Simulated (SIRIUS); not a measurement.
Consider C.

Input

```
{
  "control": {
    "processing_unit": "cpu",
    "std_evp_solver_name": "lapack",
    "gen_evp_solver_name": "lapack",
    "verbosity": 2,
    "print_forces": true,
    "ortho_rf": true,
    "use_second_variation": true,
    "rmt_max": 3.0,
    "num_bands_to_print": 11,
    "save_wf": true
  },
  "parameters": {
    "electronic_structure_method": "full_potential_lapwlo",
    "xc_functionals": ["XC_GGA_X_PBE", "XC_GGA_C_PBE"],
    "core_relativity": "dirac",
    "valence_relativity": "iora",
    "num_fv_states": 11,
    "smearing": "fermi_dirac",
    "smearing_width": 0.0018374661,
    "pw_cutoff": 25,
    "gk_cutoff": 4.86,
    "lmax_apw": 10,
    "lmax_rho": 8,
    "lmax_pot": 8,
    "num_mag_dims": 0,
    "auto_rmt": 0,
    "ngridk": [13, 13, 13],
    "shiftk": [0, 0, 0],
    "num_dft_iter": 80,
    "energy_tol": 1e-07,
    "density_tol": 1e-05,
    "use_symmetry": true
  },
  "settings": {"tol_ne": 1e-10},
  "iterative_solver": {"type": "exact"},
  "mixer": {"type": "anderson", "beta": 0.5, "max_history": 8},
  "unit_cell": {
    "lattice_vectors": [[0.0, 3.3700808789, 3.3700808789], [3.3700808789, 0.0, 3.3700808789], [3.3700808789, 3.3700808789, 0.0]],
    "atom_types": ["C"],
    "atom_files": {"C": "C.json"},
    "atoms": {"C": [[0.75, 0.75, 0.75], [0.5, 0.5, 0.5]]}
  }
}
```

Run with:

```sh
OMP_NUM_THREADS=1 sirius.scf --input=sirius_start.json --output=start.json
OMP_NUM_THREADS=1 sirius.scf --input=sirius.json --output=output.json --task=1
```

Below, planes, directions and counts refer to the conventional cell (a = 3.57 Å, b = 3.57 Å, c = 3.57 Å, α = 90.00°, β = 90.00°, γ = 90.00°).

Space group Fd-3m.

Computed with Kohn-Sham DFT of a periodic cell, PBE, all-electron FP-LAPW (SIRIUS 7.12.0).

### Predict the electron density between the atoms.

C–C (1.54 Å): ρ is about 1.6 e/Å³ halfway.

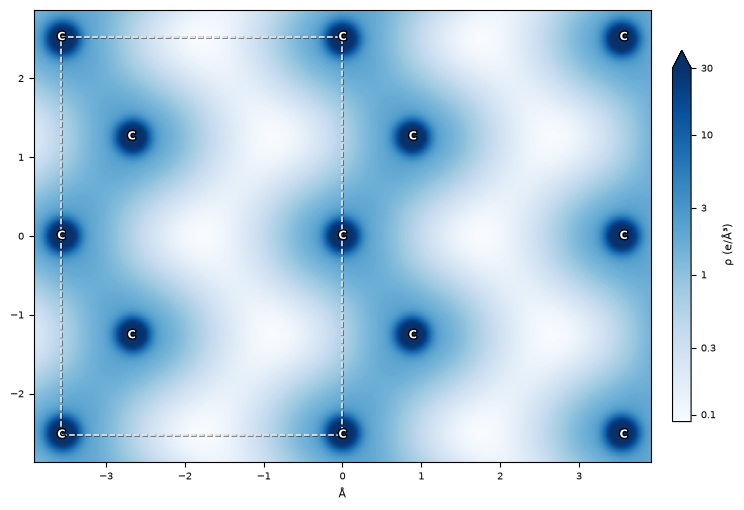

Computed electron density on the (101) plane of the conventional cell. 

The calculation treats all electrons.

The PBE single point behind this (2 atoms in its input) took 29 s of wall time on one thread of Arm Neoverse V2. The host was shared with other jobs.
